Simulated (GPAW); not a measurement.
Consider Cu2HgGeS4 (I-42m).

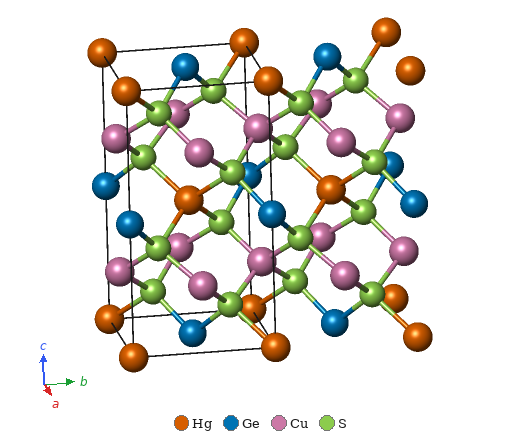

The structure (mercury orange, germanium blue, copper pink, sulfur green). Bonds to atoms that aren't drawn are left out. 1×2×1 conventional cells are drawn. Some periodic images of atoms are drawn too.

```cif
data_structure
_symmetry_space_group_name_H-M 'P 1'
_symmetry_Int_Tables_number 1
_cell_length_a 6.5452
_cell_length_b 6.5452
_cell_length_c 6.5452
_cell_angle_alpha 130.434
_cell_angle_beta 130.434
_cell_angle_gamma 72.714
_cell_volume 158.72
loop_
_atom_site_label
_atom_site_type_symbol
_atom_site_fract_x
_atom_site_fract_y
_atom_site_fract_z
_atom_site_occupancy
Hg1 Hg 0.00000 0.00000 0.00000 1
Ge2 Ge 0.50000 0.50000 0.00000 1
Cu3 Cu 0.25000 0.75000 0.50000 1
Cu4 Cu 0.75000 0.25000 0.50000 1
S5 S 0.13580 0.60000 0.00000 1
S6 S 0.86420 0.86420 0.46420 1
S7 S 0.60000 0.13580 0.00000 1
S8 S 0.40000 0.40000 0.53580 1
```

Absorber: atom 3, with 4 S at 2.31 Å (tetrahedral, site symmetry -4). Method: GPAW, LDA, excited-electron core hole (neutral cell), 8-atom cell with 5.5 Å between holes, 5×5×5 k points, dipole transitions, Gaussian full width 1.55 eV up to 4 eV, rising linearly to 3.5 eV at 25 eV, without spin-orbit coupling.

Question: Where do the maxima of the Cu K edge fall?

Main maxima up to 30 eV above the zero (height): 5.4 eV (1.39), 8.4 eV (0.98), 11.8 eV (1.13), 16.6 eV (1.20) and 28.4 eV (1.19). A K edge sees empty p states on the absorber. The total-energy difference is 8991.76 eV. One term is added: -29.79 eV, since the hole is spin-paired here and a spin-polarised one costs that much less in the free atom (computed apart). The photon energy is then 8961.97 eV. The tabulated edge of the element is 8979 eV. The functional leaves an error in such absolute values: in the free atom LDA prices this hole 18.3 eV below PBE (computed apart), and PBE is itself good to a few eV.

The Cu K spectrum (energy from the lowest empty level; intensity scaled to a mean of 1 over the first 20 eV; polarised curves are means over the symmetry-equivalent atoms):

```csv
E (eV),isotropic,ε ⊥ c,ε ∥ c
-2.0,0.00,0.00,0.00
-0.5,0.03,0.04,0.01
1.0,0.29,0.33,0.21
2.5,0.62,0.50,0.86
4.0,1.18,1.05,1.44
5.5,1.38,1.44,1.27
7.0,1.00,1.09,0.81
8.5,0.98,1.01,0.91
10.0,0.93,0.91,0.96
11.5,1.12,1.10,1.17
13.0,1.10,1.08,1.14
14.5,1.12,1.12,1.11
16.0,1.18,1.17,1.20
17.5,1.17,1.16,1.19
19.0,1.04,1.04,1.05
20.5,0.94,0.97,0.89
22.0,0.93,0.99,0.81
23.5,0.91,0.94,0.84
25.0,0.95,0.95,0.95
26.5,1.08,1.06,1.11
28.0,1.18,1.17,1.20
29.5,1.15,1.14,1.16
```

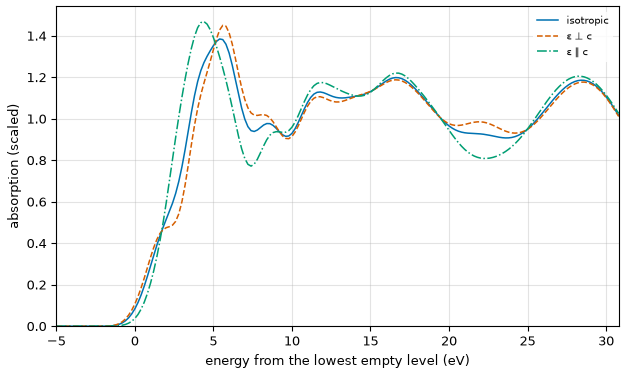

The Cu K edge.

The script folds with a Gaussian, whereas the core hole's own line is a Lorentzian, so the onset is too steep and the first peak too high. The unit cell's mesh shows no gap over 0.35 eV. That is right for a metallic compound; for a small-gap or correlated insulator it would be the fault of the functional or of the assumed magnetic order, and the hole would be screened too well. The holes are only 5.5 Å apart, so the shape is probably not converged with cell size; no larger cell was run here. The structure is a published determination, not relaxed.

What the underlying runs cost (GPAW, LDA, Cu2HgGeS4, 8 atoms, cutoff 430 eV), all on 4 MPI ranks of Intel Xeon Platinum 8488C (Sapphire Rapids), shared host:

| run | k-mesh | spectrum's k-mesh | empty bands | core hole | wall time |
| --- | --- | --- | --- | --- | --- |
| SCF | 6×6×6 | – | – | – | 29 s |
| core-level spectrum | 5×5×5 | 5×5×5 | 97 | XCH | 44 s |

[Banner, clock and machine lines of the logs are left out without a mark of their own.]

[Logs are printed without paths, hosts, clocks, repeated set-up lines and the standing remarks that a program may print on its own settings, such as how far it seeks lower states.]

[Hosts, paths, dates, database ids (printed as entryN), source tags and the programs' standing remarks are cut or masked in the printed files.]

[Lists of maxima count a maximum above −3 eV only where it reaches 4 % of the highest in the window and stands out from its surroundings by 2 % of it (1.5 % where it reaches 55 %); shoulders and weaker maxima are passed over, and of the rest the first, up to two pre-edge ones and the few strongest are named.]
